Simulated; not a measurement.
## The substitutional impurity Ni_Al in Al3GaN4 (Pm) at charge 0

Wanted: the geometry of Ni_Al at charge 0 in Al3GaN4 (Pm), and the states that it brings. We take a cell of 96 host atoms with 1 Al taken out and 1 Ni put in.

Program: an electronic-structure code. Level of theory: plane-wave PAW DFT, PBEsol; relaxation and single points of a defect supercell. Results are calculated unless marked as measured.

## (1) The structure

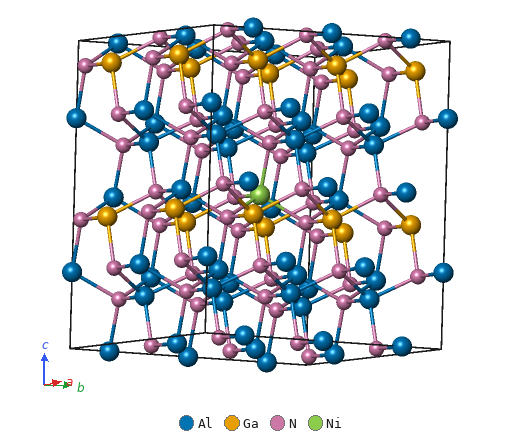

Start, viewed slightly off an axis; aluminium blue, gallium orange, nitrogen pink, nickel green. Some periodic images of atoms are drawn too.

The cell holds 96 atoms: 35 Al, 12 Ga, 48 N and 1 Ni. Cell: a = 10.087 Å, b = 9.390 Å, c = 10.836 Å, α = 90.0°, β = 90.0°, γ = 90.0°. It derives from Al3GaN4 (space group Pm). Nearest the centre at fractional (0.500, 0.500, 0.417): Ni66 at 0.00 Å, N85 at 1.90 Å, N69 at 1.90 Å, N23 at 1.90 Å, N78 at 1.90 Å, Al73 at 3.10 Å, Ga68 at 3.10 Å, Ga84 at 3.10 Å.

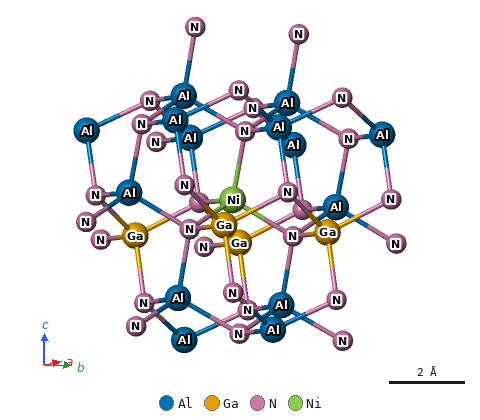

The atoms within 5 Å of the centre.

The host's dielectric constants go in as inputs: (4.99, 4.79, 4.80) for the electrons alone, (9.98, 8.63, 8.67) with the ions, from a response run on this crystal (DFPT, PBEsol) at that run's own cell.

The cell's shortest repeat is 9.4 Å.

Spin is on, and the cell's moment is fixed at 3 μB.

## (2) Relaxing the atoms, PBEsol

Each atom starts 0.05 Å or so off its site in a random direction: a symmetric start keeps its symmetry, and would miss off-centre moves and Jahn–Teller distortions. Forces are taken at one point at (¼, ¼, ¼). The moment is locked at 3 μB to get this spin state; other moments, where tried, are runs of their own.

Contents of q0_M3.relax/input.yaml:

```yaml
crystal:
  lattice:
    - [10.08692036, 0.0, 0.00025278]
    - [0.0, 9.39015678, 0.0]
    - [-0.00644816, 0.0, 10.83601904]
  atoms:
    - { symbol: Al, position: [0.25011429, 0.16666667, 0.08366547] }
    - { symbol: Al, position: [0.00045975, 0.16666667, 0.41740262] }
    - { symbol: Al, position: [0.00054363, 0.0, 0.16584607] }
    - { symbol: Ga, position: [0.24970976, 0.0, 0.33310101] }
    - { symbol: "N", position: [0.05558729, 0.0, 0.33316331] }
    - { symbol: "N", position: [0.06122767, 0.16666667, 0.08357752] }
    - { symbol: "N", position: [0.31256195, 0.16666667, 0.42009678] }
    - { symbol: "N", position: [0.31159516, 0.0, 0.16314772] }
    - { symbol: Al, position: [0.25011429, 0.16666667, 0.58366547] }
    - { symbol: Al, position: [0.00045975, 0.16666667, 0.91740262] }
    - { symbol: Al, position: [0.00054363, 0.0, 0.66584607] }
    - { symbol: Ga, position: [0.24970976, 0.0, 0.83310101] }
    - { symbol: "N", position: [0.05558729, 0.0, 0.83316331] }
    - { symbol: "N", position: [0.06122767, 0.16666667, 0.58357752] }
    - { symbol: "N", position: [0.31256195, 0.16666667, 0.92009678] }
    - { symbol: "N", position: [0.31159516, 0.0, 0.66314772] }
    - { symbol: Al, position: [0.25011429, 0.5, 0.08366547] }
    - { symbol: Al, position: [0.00045975, 0.5, 0.41740262] }
    - { symbol: Al, position: [0.00054363, 0.33333333, 0.16584607] }
    - { symbol: Ga, position: [0.24970976, 0.33333333, 0.33310101] }
    - { symbol: "N", position: [0.05558729, 0.33333333, 0.33316331] }
    - { symbol: "N", position: [0.06122767, 0.5, 0.08357752] }
    - { symbol: "N", position: [0.31256195, 0.5, 0.42009678] }
    - { symbol: "N", position: [0.31159516, 0.33333333, 0.16314772] }
    - { symbol: Al, position: [0.25011429, 0.5, 0.58366547] }
    - { symbol: Al, position: [0.00045975, 0.5, 0.91740262] }
    - { symbol: Al, position: [0.00054363, 0.33333333, 0.66584607] }
    - { symbol: Ga, position: [0.24970976, 0.33333333, 0.83310101] }
    - { symbol: "N", position: [0.05558729, 0.33333333, 0.83316331] }
    - { symbol: "N", position: [0.06122767, 0.5, 0.58357752] }
    - { symbol: "N", position: [0.31256195, 0.5, 0.92009678] }
    - { symbol: "N", position: [0.31159516, 0.33333333, 0.66314772] }
    - { symbol: Al, position: [0.25011429, 0.83333333, 0.08366547] }
    - { symbol: Al, position: [0.00045975, 0.83333333, 0.41740262] }
    - { symbol: Al, position: [0.00054363, 0.66666667, 0.16584607] }
    - { symbol: Ga, position: [0.24970976, 0.66666667, 0.33310101] }
    - { symbol: "N", position: [0.05558729, 0.66666667, 0.33316331] }
    - { symbol: "N", position: [0.06122767, 0.83333333, 0.08357752] }
    - { symbol: "N", position: [0.31256195, 0.83333333, 0.42009678] }
    - { symbol: "N", position: [0.31159516, 0.66666667, 0.16314772] }
    - { symbol: Al, position: [0.25011429, 0.83333333, 0.58366547] }
    - { symbol: Al, position: [0.00045975, 0.83333333, 0.91740262] }
    - { symbol: Al, position: [0.00054363, 0.66666667, 0.66584607] }
    - { symbol: Ga, position: [0.24970976, 0.66666667, 0.83310101] }
    - { symbol: "N", position: [0.05558729, 0.66666667, 0.83316331] }
    - { symbol: "N", position: [0.06122767, 0.83333333, 0.58357752] }
    - { symbol: "N", position: [0.31256195, 0.83333333, 0.92009678] }
    - { symbol: "N", position: [0.31159516, 0.66666667, 0.66314772] }
    - { symbol: Al, position: [0.75011429, 0.16666667, 0.08366547] }
    - { symbol: Al, position: [0.50045975, 0.16666667, 0.41740262] }
    - { symbol: Al, position: [0.50054363, 0.0, 0.16584607] }
    - { symbol: Ga, position: [0.74970976, 0.0, 0.33310101] }
    - { symbol: "N", position: [0.55558729, 0.0, 0.33316331] }
    - { symbol: "N", position: [0.56122767, 0.16666667, 0.08357752] }
    - { symbol: "N", position: [0.81256195, 0.16666667, 0.42009678] }
    - { symbol: "N", position: [0.81159516, 0.0, 0.16314772] }
    - { symbol: Al, position: [0.75011429, 0.16666667, 0.58366547] }
    - { symbol: Al, position: [0.50045975, 0.16666667, 0.91740262] }
    - { symbol: Al, position: [0.50054363, 0.0, 0.66584607] }
    - { symbol: Ga, position: [0.74970976, 0.0, 0.83310101] }
    - { symbol: "N", position: [0.55558729, 0.0, 0.83316331] }
    - { symbol: "N", position: [0.56122767, 0.16666667, 0.58357752] }
    - { symbol: "N", position: [0.81256195, 0.16666667, 0.92009678] }
    - { symbol: "N", position: [0.81159516, 0.0, 0.66314772] }
    - { symbol: Al, position: [0.75011429, 0.5, 0.08366547] }
    - { symbol: Ni, position: [0.50045975, 0.5, 0.41740262], spin: 3.0 }
    - { symbol: Al, position: [0.50054363, 0.33333333, 0.16584607] }
    - { symbol: Ga, position: [0.74970976, 0.33333333, 0.33310101] }
    - { symbol: "N", position: [0.55558729, 0.33333333, 0.33316331] }
    - { symbol: "N", position: [0.56122767, 0.5, 0.08357752] }
    - { symbol: "N", position: [0.81256195, 0.5, 0.42009678] }
    - { symbol: "N", position: [0.81159516, 0.33333333, 0.16314772] }
    - { symbol: Al, position: [0.75011429, 0.5, 0.58366547] }
    - { symbol: Al, position: [0.50045975, 0.5, 0.91740262] }
    - { symbol: Al, position: [0.50054363, 0.33333333, 0.66584607] }
    - { symbol: Ga, position: [0.74970976, 0.33333333, 0.83310101] }
    - { symbol: "N", position: [0.55558729, 0.33333333, 0.83316331] }
    - { symbol: "N", position: [0.56122767, 0.5, 0.58357752] }
    - { symbol: "N", position: [0.81256195, 0.5, 0.92009678] }
    - { symbol: "N", position: [0.81159516, 0.33333333, 0.66314772] }
    - { symbol: Al, position: [0.75011429, 0.83333333, 0.08366547] }
    - { symbol: Al, position: [0.50045975, 0.83333333, 0.41740262] }
    - { symbol: Al, position: [0.50054363, 0.66666667, 0.16584607] }
    - { symbol: Ga, position: [0.74970976, 0.66666667, 0.33310101] }
    - { symbol: "N", position: [0.55558729, 0.66666667, 0.33316331] }
    - { symbol: "N", position: [0.56122767, 0.83333333, 0.08357752] }
    - { symbol: "N", position: [0.81256195, 0.83333333, 0.42009678] }
    - { symbol: "N", position: [0.81159516, 0.66666667, 0.16314772] }
    - { symbol: Al, position: [0.75011429, 0.83333333, 0.58366547] }
    - { symbol: Al, position: [0.50045975, 0.83333333, 0.91740262] }
    - { symbol: Al, position: [0.50054363, 0.66666667, 0.66584607] }
    - { symbol: Ga, position: [0.74970976, 0.66666667, 0.83310101] }
    - { symbol: "N", position: [0.55558729, 0.66666667, 0.83316331] }
    - { symbol: "N", position: [0.56122767, 0.83333333, 0.58357752] }
    - { symbol: "N", position: [0.81256195, 0.83333333, 0.92009678] }
    - { symbol: "N", position: [0.81159516, 0.66666667, 0.66314772] }
  host:
    repeats: [2, 3, 2]
    atoms:
      - { symbol: Al, position: [0.50022857, 0.5, 0.16733093] }
      - { symbol: Al, position: [0.00091951, 0.5, 0.83480524] }
      # ... 6 more atoms of the perfect host
basis:
  ecutwfc: 420
  xc_grid: 2
hamiltonian:
  xc: pbesol
kpoints:
  mp_grid: { grid: [1, 1, 1], shift: [0.25, 0.25, 0.25] }
magnetization:
  spin_polarized: true
  initial_magnetization: 3
  spin_locking: { lock_magnetization: hard }
scf:
  occupations: { method: fixed }
  max_iter: 80
output:
  forces: true
  charged_corrections:
    epsilon: [4.99, 4.79, 4.8]
    static_epsilon: [9.98, 8.63, 8.67]
    defect_position: [0.50046, 0.5, 0.417403]
relax:
  f_tol: 0.02
  max_steps: 80
  random_displacement: { amplitude: 0.05, seed: 3162 }
checkpoint:
  write: "../q0_M3.relax.run"
  compress: false
  write_wavefunctions: true
  write_every: 100000
```

Started as:

```bash
dft run input.yaml --threads 4 --pin off --max-ram 14131MiB --backend cpu --events-out ev --progress --plain --runs-dir out
```

Numbers of over 12 decimals in the logs are rounded to 6 here.

The program printed:

```text
[... repeated set-up lines and file paths are left out, and long positions are rounded to six places ...]
Engine: dft, x86_64-unknown-linux-gnu
Pseudopotentials: kind: paw
Pseudopotential: Al, paw, valence charge 3, recommended cutoff 420 eV (normal), Al.paw
Pseudopotential: Ga, paw, valence charge 13, recommended cutoff 420 eV (normal), Ga.paw
Pseudopotential: N, paw, valence charge 5, recommended cutoff 420 eV (normal), N.paw
Pseudopotential: Ni, paw, valence charge 18, recommended cutoff 420 eV (normal), Ni.paw
Functional definition: PBEsol
  exchange = pbesol_x
  correlation = pbesol_c
Crystal: 96 atoms, lattice volume = 1026.364 Å³
Basis set: ecut = 420 eV, 20007 PW (Γ), exchange–correlation on 144×128×150 points (8 copies of the dense FFT grid, shifted against one another)
Bands: 357, of which v1, the nominal top of the filled ones, is band 260 counted from 1 (259 counted from 0)
Symmetry: 1 space group operations
k-points: 1
Non-local potential: Al, projectors of the file, l = 0: 2, l = 1: 2, l = 2: 1
Non-local potential: Ga, projectors of the file, l = 0: 2, l = 1: 2, l = 2: 3, l = 3: 1
Non-local potential: N, projectors of the file, l = 0: 2, l = 1: 2, l = 2: 1
Non-local potential: Ni, projectors of the file, l = 0: 3, l = 1: 2, l = 2: 3, l = 3: 1
PAW form: soft (Blöchl's): semilocal exchange-correlation on the pseudo side does not see the compensation charge
PAW frozen core: Al, regenerated for the run's functional, and the local potential with it (the file was generated under x = pbe(κ = 0.804, μ = 0.219515), c = pbe(β = 0.066725))
PAW frozen core: Ga, regenerated for the run's functional, and the local potential with it (the file was generated under x = pbe(κ = 0.804, μ = 0.219515), c = pbe(β = 0.066725))
PAW frozen core: N, regenerated for the run's functional, and the local potential with it (the file was generated under x = pbe(κ = 0.804, μ = 0.219515), c = pbe(β = 0.066725))
PAW frozen core: Ni, regenerated for the run's functional, and the local potential with it (the file was generated under x = pbe(κ = 0.804, μ = 0.219515), c = pbe(β = 0.066725))
PAW one-centre angular grid: Al, 110 points (default); XC on 64 Gauss nodes
PAW one-centre angular grid: Ga, 590 points (default); XC on 64 Gauss nodes
PAW one-centre angular grid: N, 110 points (default); XC on 64 Gauss nodes
PAW one-centre angular grid: Ni, 590 points (default); XC on 64 Gauss nodes
Initial density: superposition of atomic densities (chi_scale 0.1, normalization cell, long waves kept (reshape's long-wave potential 0.24 eV rms))
Starting moments: Σ|m| = 3 μB on 1 of 96 sites
Initial wavefunctions: pseudopotential atomic-orbital guess
Functional: x = pbesol(κ = 0.804, μ = 0.123457), c = pbesol(β = 0.046)
SCF iter   1: F=—  HF=-87414.493181 eV  |F-HF|=—  |Δ(HF+E_count)|=         —  Δρ=7.78e-2 (↑6.14e-2 ↓7.78e-2)  dr2=1.85e2  dr2_m=7.26e0  M=3.000 μB ∫|m|=3.004 μB  β_m=0.30  ethr=3.10e-3  ⟨swp⟩=5.0  Hψ=2138  notcnv=0  defer=184
preconditioner: auto → Resta (q_TF=auto, 2.435 Å⁻¹)  ε∞=3.8  [insulator: Δε(μ)=0.400 eV  Ē_g=15.556 eV  n_scr=260 (ndim 8)  ℏωp=26.2 eV  f_vac=0.000  ε∞_Penn≈3.8]
spin=Collinear: Resta preconditioning applied to the charge; magnetization (m = ρ↑ − ρ↓) channel mixes plain (no charge-response kernel on spin).
SCF iter   2: F=—  HF=-87375.951177 eV  |F-HF|=—  |Δ(HF+E_count)|=    3.85e1  Δρ=3.63e-2 (↑3.62e-2 ↓3.63e-2)  dr2=5.28e1  dr2_m=2.39e-1  M=3.000 μB ∫|m|=3.043 μB  β_m=0.39  ethr=3.10e-3  ⟨swp⟩=3.5  Hψ=1273  notcnv=0  defer=188
SCF iter   3: F=—  HF=-87367.866142 eV  |F-HF|=—  |Δ(HF+E_count)|=    8.09e0  Δρ=6.49e-2 (↑1.82e-2 ↓6.49e-2)  dr2=5.01e1  dr2_m=7.24e0  M=3.000 μB ∫|m|=3.005 μB  β_m=0.32  ethr=3.10e-3  ⟨swp⟩=4.0  Hψ=1546  notcnv=0  defer=190
SCF iter   4: F=—  HF=-87361.731804 eV  |F-HF|=—  |Δ(HF+E_count)|=    6.13e0  Δρ=1.31e-2 (↑1.30e-2 ↓1.31e-2)  dr2=3.59e0  dr2_m=3.84e-2  M=3.000 μB ∫|m|=3.050 μB  β_m=0.53  ethr=3.10e-3  ⟨swp⟩=3.0  Hψ=1264  notcnv=0  defer=187
SCF iter   5: F=—  HF=-87360.971696 eV  |F-HF|=—  |Δ(HF+E_count)|=   7.60e-1  Δρ=4.66e-3 (↑3.55e-3 ↓4.66e-3)  dr2=6.31e-1  dr2_m=9.85e-3  M=3.000 μB ∫|m|=3.061 μB  β_m=0.48  ethr=6.92e-4  ⟨swp⟩=3.0  Hψ=1102  notcnv=0  defer=191
SCF iter   6: F=—  HF=-87360.892506 eV  |F-HF|=—  |Δ(HF+E_count)|=   7.92e-2  Δρ=1.64e-3 (↑1.19e-3 ↓1.64e-3)  dr2=6.36e-2  dr2_m=1.49e-3  M=3.000 μB ∫|m|=3.058 μB  β_m=0.66  ethr=1.22e-4  ⟨swp⟩=2.5  Hψ=873  notcnv=0  defer=191
SCF iter   7: F=—  HF=-87360.900072 eV  |F-HF|=—  |Δ(HF+E_count)|=   7.57e-3  Δρ=4.41e-4 (↑4.11e-4 ↓4.41e-4)  dr2=4.84e-3  dr2_m=3.36e-5  M=3.000 μB ∫|m|=3.058 μB  β_m=0.76  ethr=1.23e-5  ⟨swp⟩=3.0  Hψ=868  notcnv=0  defer=191
SCF iter   8: F=—  HF=-87360.902390 eV  |F-HF|=—  |Δ(HF+E_count)|=   2.32e-3  Δρ=5.81e-4 (↑2.70e-4 ↓5.81e-4)  dr2=5.89e-3  dr2_m=3.20e-4  M=3.000 μB ∫|m|=3.058 μB  β_m=0.76  ethr=9.33e-7  ⟨swp⟩=2.0  Hψ=1237  notcnv=0  defer=191
SCF iter   9: F=—  HF=-87360.901814 eV  |F-HF|=—  |Δ(HF+E_count)|=   5.75e-4  Δρ=2.10e-4 (↑9.13e-5 ↓2.10e-4)  dr2=7.62e-4  dr2_m=4.25e-5  M=3.000 μB ∫|m|=3.058 μB  β_m=0.80  ethr=9.33e-7  ⟨swp⟩=2.0  Hψ=785  notcnv=0  defer=191
SCF iter  10: F=—  HF=-87360.901791 eV  |F-HF|=—  |Δ(HF+E_count)|=   2.32e-5  Δρ=1.22e-4 (↑3.89e-5 ↓1.22e-4)  dr2=2.10e-4  dr2_m=1.97e-5  M=3.000 μB ∫|m|=3.059 μB  β_m=0.74  ethr=1.47e-7  ⟨swp⟩=2.0  Hψ=1049  notcnv=0  defer=191
SCF iter  11: F=—  HF=-87360.901774 eV  |F-HF|=—  |Δ(HF+E_count)|=   1.74e-5  Δρ=5.69e-5 (↑1.52e-5 ↓5.69e-5)  dr2=4.18e-5  dr2_m=4.54e-6  M=3.000 μB ∫|m|=3.059 μB  β_m=0.78  ethr=4.04e-8  ⟨swp⟩=2.5  Hψ=923  notcnv=0  defer=191
SCF iter  12: F=-87360.901767 eV  HF=-87360.901771 eV  |F-HF|=3.97e-6  |Δ(HF+E_count)|=   3.17e-6  Δρ=1.30e-5 (↑9.63e-6 ↓1.30e-5)  dr2=4.43e-6  dr2_m=9.06e-8  M=3.000 μB ∫|m|=3.059 μB  ethr=1.93e-9  ⟨swp⟩=4.0  Hψ=1764  notcnv=0
SCF 1 converged in 12 iterations: F = -87360.901767 eV  dr2 = 4.43e-6
  greatest PAW one-centre occupation: 1.002 electrons in one spin orbital (limit 2), on the Ni atom at site 65 (counted from 0), in its partial waves of l = 1
relax step   1: F+E_penalty+E_count = -87360.90176673 eV  Δ(F+E_penalty+E_count) = +0.000e0 eV  max|allowed force component| = 1.802e0 eV/Å  Δτ_max = 0.0000 Å  (12 SCF iters, dr2 threshold 1.00e-5 eV, accepted)
[...]
relax step   2: F+E_penalty+E_count = -87362.61440534 eV  Δ(F+E_penalty+E_count) = -1.713e0 eV  max|allowed force component| = 1.037e0 eV/Å  Δτ_max = 0.0478 Å  (7 SCF iters, dr2 threshold 1.00e-4 eV, accepted)
relax step   3: F+E_penalty+E_count = -87363.45264654 eV  Δ(F+E_penalty+E_count) = -8.382e-1 eV  max|allowed force component| = 1.505e-1 eV/Å  Δτ_max = 0.0485 Å  (7 SCF iters, dr2 threshold 6.72e-5 eV, accepted)
relax step   4: F+E_penalty+E_count = -87363.45520828 eV  Δ(F+E_penalty+E_count) = -2.562e-3 eV  max|allowed force component| = 1.225e-2 eV/Å  Δτ_max = 0.0107 Å  (6 SCF iters, dr2 threshold 1.42e-6 eV, accepted)
[...]
relax step   5: F+E_penalty+E_count = -87363.45520856 eV  Δ(F+E_penalty+E_count) = -2.799e-7 eV  max|allowed force component| = 1.213e-2 eV/Å  Δτ_max = 0.0000 Å  (4 SCF iters, accepted)
NSCF: frozen V_eff on 1 k-points
the band table was solved once a step of the walk had ended and its energy, with any forces and stress, was formed, with the checks that follow a solve (3383 applications of the Hamiltonian). They found nothing against the state; [...]
SCF converged after 4 iterations
Magnetization: 3.0000 μB (261.0000 up, 258.0000 down)
Absolute magnetization: 3.0639 μB (∫|ρ↑−ρ↓|, with the PAW one-centre terms)
Spin contamination: 0.0049 ħ² per cell (⟨S²⟩ above its minimum at these occupations)
Per-site moments (μB) at R_I (Å): [(-5.7256927169489115e-5, 0.775709), (0.000223369, 0.781576), (-9.668455819516065e-6, 0.781911), [... 93 left out ...]
Free energy (F): -87363.455209 eV
Harris-Foulkes:  -87363.455209 eV  (|F-HF|=2.09e-8)
Internal energy: -87363.455209 eV  (E = F + TS)
E sigma→0 (E₀):  -87363.455209 eV
Fermi energy:    8.217262 (↑ 8.217262, ↓ 7.993661) eV
--- Per-component energies (eV) ---
  E_band       = -173.636489
  E_kinetic    = 8920.892744
  E_local      = -43946.041219  (includes V_loc(G=0)·N_el)
  E_nonlocal   = 8335.025478
  E_hartree    = 19330.464119
  E_xc         = -5198.073344
  E_vxc        = -5549.957150  (∫ρ·V_xc dr)
  E_paw        = -46845.800726  (= ΣΔE_a)
  E_vpaw       = -6594.499736  (= ΣTr[D̂ρ^β])
  E_aug_tail   = 0.004014  (compensation charges beyond the density's cutoff)
  E_ewald      = -27972.497906
  E_core_change = 12.571632  (= ΣΔE_core)
  E_smearing   = -0.000000  (= −TS)
  E_closure    = 0.000000  (closes the sum)
  Σ components = -87363.455209   (vs F -87363.455209, Δ=0.00e0)
--- Forces (eV/Å), atoms counted from 1 ---
  atom   1  Al     0.00144351     0.00301485    -0.00421555
  atom   2  Al    -0.00708308     0.00541133     0.00018306
  [... 17 atoms left out ...]
  atom  20  Ga    -0.00173555     0.00610811    -0.00410493
  [... 2 atoms left out ...]
  atom  23  N     -0.01175306     0.00184632    -0.00629074
  [... 1 atom left out ...]
  atom  25  Al     0.00187157    -0.00113095    -0.00408590
  [... 40 atoms left out ...]
  atom  66  Ni    -0.01053895     0.00245136     0.00156837
  [... 1 atom left out ...]
  atom  68  Ga    -0.00213614     0.00483362    -0.00142411
  atom  69  N     -0.00266773     0.00143685     0.00450330
  [... 3 atoms left out ...]
  atom  73  Al    -0.00384126    -0.00283960     0.00206044
  [... 4 atoms left out ...]
  atom  78  N      0.00528096     0.00125413    -0.00130600
  [... 5 atoms left out ...]
  atom  84  Ga    -0.00266915    -0.00704388     0.00117256
  atom  85  N     -0.00597117     0.00076812     0.00174949
  [... 11 atoms left out ...]
  max |Σ_I F_I| component: 1.73e-4 eV/Å
--- Band table (eV) ---
  k-point 0 ↑: bands = ["-96.0854", "-56.6369", "-56.6208", "-56.4909", [... 349 left out ...] "17.5422", "17.5540", "17.5947", "17.6321"]
  k-point 0 ↓: bands = ["-94.0751", "-54.6469", "-54.6414", "-54.5823", [... 349 left out ...] "17.5689", "17.5722", "17.6297", "17.6786"]
--- Relaxed structure (5 steps of the walk, 5 accepted, 0 SCFs on fresh bases) ---
  F+E_penalty+E_count = -87363.45520856 eV   max|allowed force component| = 1.213e-2 eV/Å
  atoms:
    - { symbol: Al, position: [0.249940, 0.166074, 0.083606] }
    - { symbol: Al, position: [0.000509, 0.166217, 0.417471] }
    [... 17 atoms left out ...]
    - { symbol: Ga, position: [0.250092, 0.332186, 0.332640] }
    [... 2 atoms left out ...]
    - { symbol: N, position: [0.309037, 0.499687, 0.419925] }
    [... 1 atom left out ...]
    - { symbol: Al, position: [0.250699, 0.499636, 0.584679] }
    [... 40 atoms left out ...]
    - { symbol: Ni, position: [0.500559, 0.499735, 0.417832] }
    [... 1 atom left out ...]
    - { symbol: Ga, position: [0.750273, 0.333409, 0.333383] }
    - { symbol: N, position: [0.557032, 0.329860, 0.331635] }
    [... 3 atoms left out ...]
    - { symbol: Al, position: [0.750850, 0.499629, 0.583230] }
    [... 4 atoms left out ...]
    - { symbol: N, position: [0.562486, 0.499599, 0.587539] }
    [... 5 atoms left out ...]
    - { symbol: Ga, position: [0.750310, 0.665887, 0.333316] }
    - { symbol: N, position: [0.557078, 0.669547, 0.331529] }
    [... 11 atoms left out ...]
```

Wall time 81 s (4 threads of Intel Xeon 6975P-C (Granite Rapids), shared host); peak memory 4 GiB.

(Continued in part 2 of 2.)

[Logs are printed without paths, hosts, clocks, repeated set-up lines and the standing remarks that a program may print on its own settings, such as how far it seeks lower states.]

[Hosts, paths, dates, database ids (printed as entryN), source tags and the programs' standing remarks are cut or masked in the printed files.]

[A defect's name tells the site on which it was built; relaxed atoms can leave that site.]

[For some hosts the program warned that the k-mesh of the response run may be too coarse for force constants and the static dielectric constant; such warnings are not shown here.]
